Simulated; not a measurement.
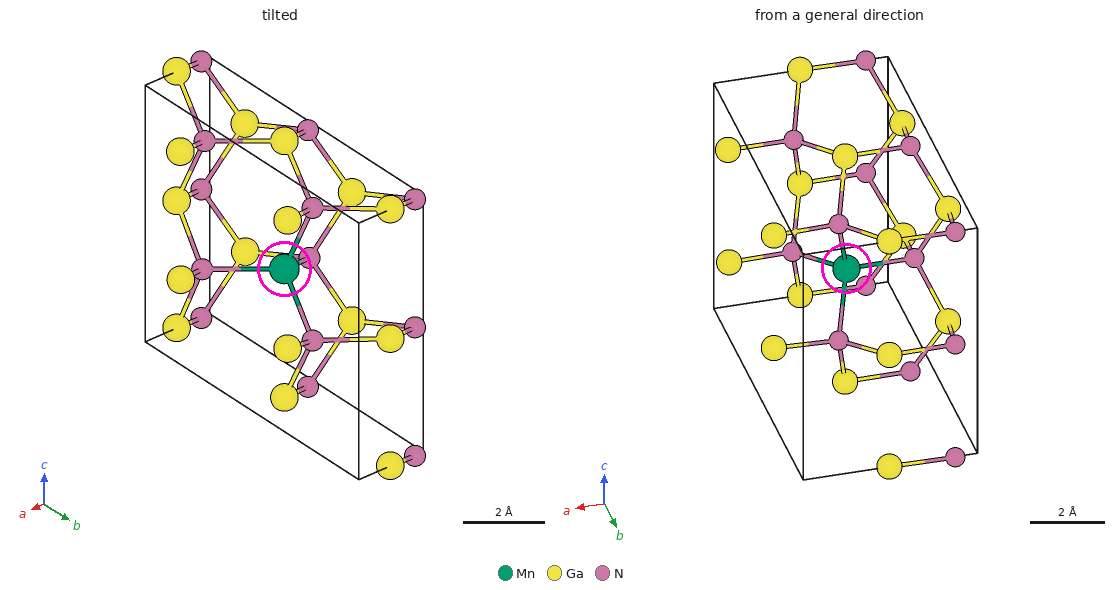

An orthographic ball-and-stick view of the structure, slightly off an axis and from a general direction. Atoms at the boundary of the supercell (the box) are drawn once for each face, edge or corner they touch. The host is GaN, in a cell of 16 sites, and the cell carries a charge of -1. A ring marks the defect's site.

> What kind of defect was put in?

Manganese on a gallium site (a substitutional impurity). It is bonded to four N in a tetrahedral arrangement at about 2.0 Å.

Electronic-structure method: unnamed code, DFT PBE, scalar-relativistic, plane waves, PAW. Parameters: a 420 eV plane-wave basis, 3×3×3 k-mesh, Gaussian smearing of 0.01 eV, collinear spins.

> Is the defect magnetic?

Yes, 5.0 μB in the cell.

The atoms were relaxed in the host's cell with the program, DFT PBE, scalar-relativistic, plane waves, PAW.

Cost: the PBE relaxation behind this (16 atoms in its input) took 2.3 min of wall time on 4 threads of AMD EPYC (Zen 3), with a peak memory of 0.96 GiB. The machine was shared, and the program was a development build.
